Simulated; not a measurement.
# Optical absorption of CaS by r²SCAN, LDA and PBE

Oldhamite (CaS), space group Fm3̄m (No. 225), with a = 5.686 Å. The same cell was run with r²SCAN, LDA and PBE on 10 × 10 × 10 k-points with the bands interpolated in between, from independent transitions between the bands. The plot shows ε₂.

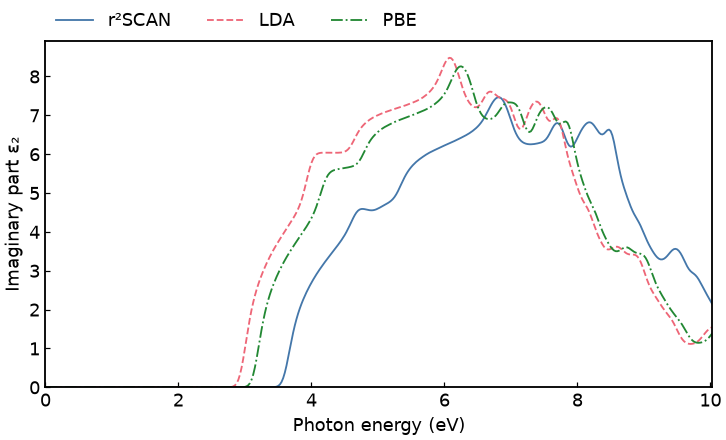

| functional | smallest vertical gap (eV) | ε∞ |
| --- | --- | --- |
| r²SCAN | 3.62 | 4.86 |
| LDA | 2.96 | 5.78 |
| PBE | 3.16 | 5.46 |

r²SCAN opens the widest vertical gap, 3.62 eV, 0.66 eV more than LDA, and has the lowest ε∞. The attraction between electron and hole is left out; it would move strength to lower energies. Local fields are left out. With r²SCAN the smallest gap of all, 2.79 eV, is indirect; the weak absorption that sets in there needs phonons and is missing here. All of these functionals as a rule give too small a gap.

Values given without a source come from calculations.

What the underlying runs cost (SCF, optical response and bands, CaS, 2 atoms, k-mesh 7×7×7, dense mesh 10×10×10), all on 4 threads of Arm Neoverse V1, shared host:

| level | cutoff | wall time |
| --- | --- | --- |
| LDA | 420 eV | 5.9 s |
| r2SCAN | 500 eV | 10 s |
| PBE | 420 eV | 5.7 s |
